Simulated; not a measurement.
# Fermi surface of CdPt (space group P4/mmm, No. 123)

The calculation's input:

```yaml
crystal:
  lattice:
    - [2.98545583, 0.0, 0.0]
    - [0.0, 2.98545583, 0.0]
    - [0.0, 0.0, 3.84605277]
  atoms:
    - { symbol: Cd, position: [0.0, 0.0, 0.0] }
    - { symbol: Pt, position: [0.5, 0.5, 0.5] }
basis:
  ecutwfc: 420
kpoints:
  mp_grid: { grid: [14, 14, 10] }
hamiltonian:
  xc: lda
scf:
  occupations: { method: gaussian, width: 0.05 }
output:
  forces: true
  eigenvalues: true
  eigenstates:
    nscf_kmesh: { grid: [26, 26, 20] }
    top_band: c6
    de_dk: true
    localisation: true
  stress: true
checkpoint:
  write: ck
  compress: false
  write_wavefunctions: false
  write_every: 100000
```

Run with:

```sh
dft run input.yaml --threads 1 --pin off --max-ram 3072MiB --backend cpu --events-out ev --progress --plain --runs-dir out
```

Computed with an electronic-structure code, DFT LDA, scalar-relativistic, plane waves, PAW; levels and slopes on a dense k mesh at the converged density. No spin polarisation. Mesh 26×26×20, interpolated with the band slopes. Unrelaxed database geometry (residual pressure −9 GPa). The cell comes from a database of computed structures, not from a measurement.

Part 1: The sheets

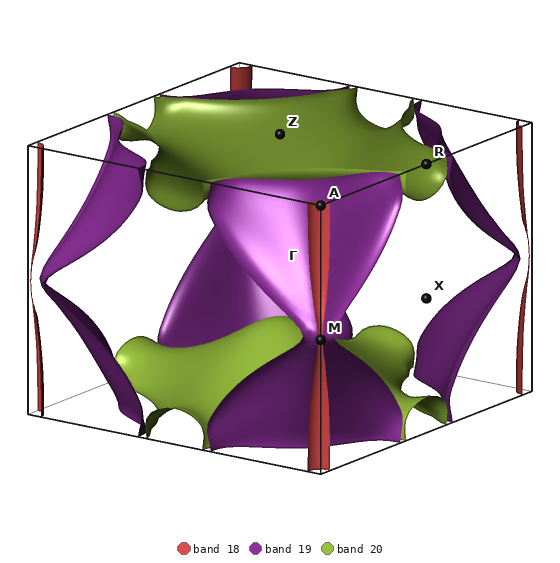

Fermi surface of this crystal. Each colour is one band. The brighter face of a sheet looks towards empty states.

Question: Describe the Fermi surface sheet by sheet.

Answer: Three bands cross the Fermi level; this is a three-dimensional metal.

Band 18: one open hole tube parallel to Γ–Z.
Band 19: one open hole tube parallel to Γ–Z.
Band 20: an open sheet between a empty part that runs through the repeated zones in all directions and a filled one that does so in two.

Question: What does the calculation give for N(E_F) and the Drude plasma frequency?

Answer: The density of states at the Fermi level is 0.56 states/eV per primitive cell. The intraband plasma frequencies along the cartesian axes x, y and z of the cell as given are 6.3, 6.3 and 7.8 eV.

Part 2: Weight on the atoms

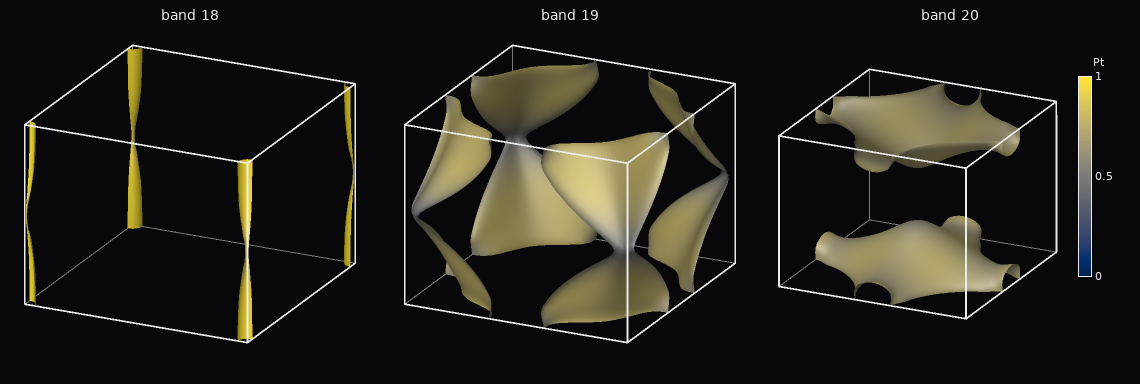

Fermi surface of this crystal, coloured by the weight of the states on Pt (Voronoi cells).

Question: How much Pt character do the sheets have, and what else?

Answer: Band 18: almost wholly on Pt. Band 19: Pt (70 %) and Cd (30 %). Band 20: Pt (68 %) and Cd (32 %).

Part 3: Speeds

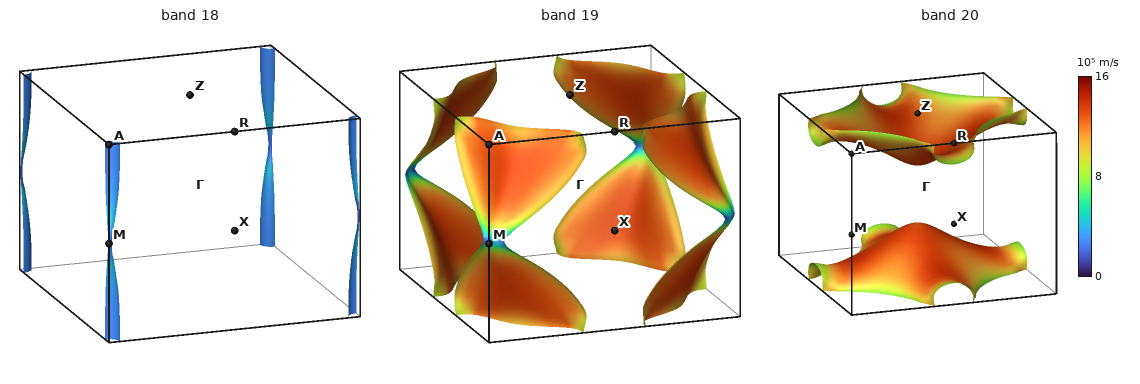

Fermi surface of this crystal, coloured by the Fermi speed.

Question: Give the range and mean of the Fermi speed for each band.

Answer: Band 18: 2.8 to 4.5 × 10⁵ m/s over most of the sheet, 3.4 × 10⁵ m/s on average over states. Band 19: 7.6 to 13 × 10⁵ m/s over most of the sheet, 11 × 10⁵ m/s on average over states. Band 20: 8.3 to 14 × 10⁵ m/s over most of the sheet, 12 × 10⁵ m/s on average over states.

Part 4: Cuts and bands

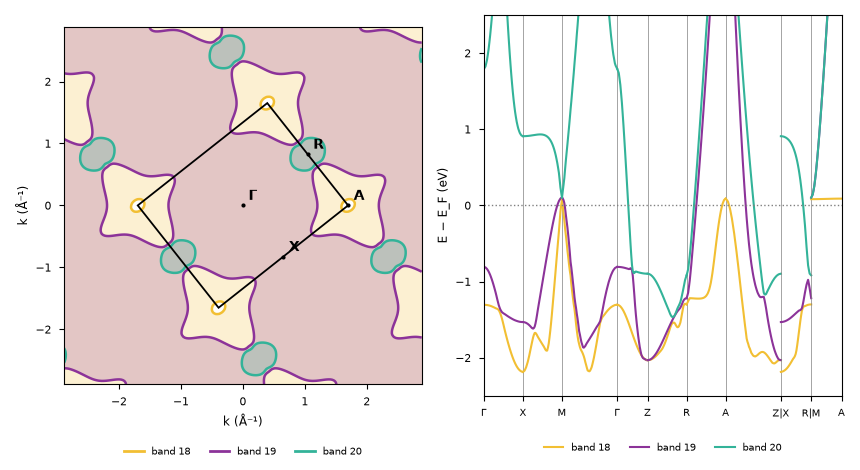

This crystal: cut through the Fermi surface in the plane through Γ, A and R, filled states shaded, and the bands that cross the Fermi level.

Question: Give each band's level at the labelled points, in eV from the Fermi level.

Answer:
```csv
band,Γ,Z,M,A,R,X
band 18,−1.30,−2.03,+0.08,+0.09,−1.30,−2.19
band 19,−0.81,−2.03,+0.10,above,−1.22,−1.53
band 20,+1.79,−0.90,+0.10,above,−0.92,+0.91
```

Negative values are filled states; "above" and "below" lie outside the plotted window.

Spin-orbit coupling is left out; with Cd and Pt it can split, shift or remove sheets. Necks and pockets thinner than about two mesh steps aren't resolved, so separate pockets may in truth be joined.

Cost: 32 s on 1 thread of Intel(R) Xeon(R) Platinum 8488C (Sapphire Rapids), with other jobs on the host, peak memory 0.82 GiB.
